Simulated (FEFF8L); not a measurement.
# EXAFS of YFe₂ at the Y K edge at several temperatures

YFe₂, cubic, space group Fd3̄m (No. 227); a = 7.349 Å. The EXAFS of the Y atoms was computed with FEFF from the structure: scattering paths within 6.3 Å, amplitude factor 0.9. Left: the oscillations, weighted by k². Right: the size of their Fourier transform over k from 3 to 14.5 1/Å. The nearest neighbours are 12 Fe at 3.05 Å, four Y at 3.18 Å, 16 Fe at 4.77 Å and 12 Y at 5.20 Å.

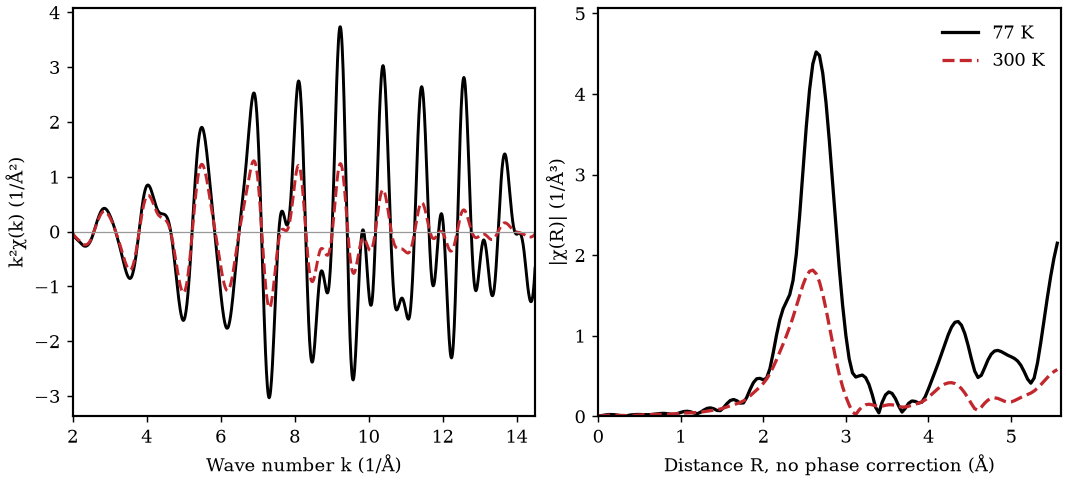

From 77 to 300 K the oscillations between 8 and 12 1/Å shrink to 32 % of their size, and the transform's peak at 2.65 Å, the highest at 77 K, to 40 %. The thermal motion of the atoms smears the distances, which damps the signal more the larger k is. Its size comes from a correlated Debye model with an assumed Debye temperature of 290 K, not from measured or computed vibrations. As all pairs share one Debye temperature, stiff bonds come out too soft and soft ones too stiff. The atoms keep the same mean places at all temperatures: expansion and changes of structure are left out. The cell comes from a calculation, not from diffraction.

What the underlying runs cost (FEFF8L, YFe2, core hole full), all on 1 thread of Intel Xeon Platinum 8488C (Sapphire Rapids), shared host:

| run | wall time |
| --- | --- |
| EXAFS paths | 0.91 s |
| EXAFS from stored paths | 0.08 s |

Each time is that of one step. Some steps read the files of earlier runs, which need not all be listed here.
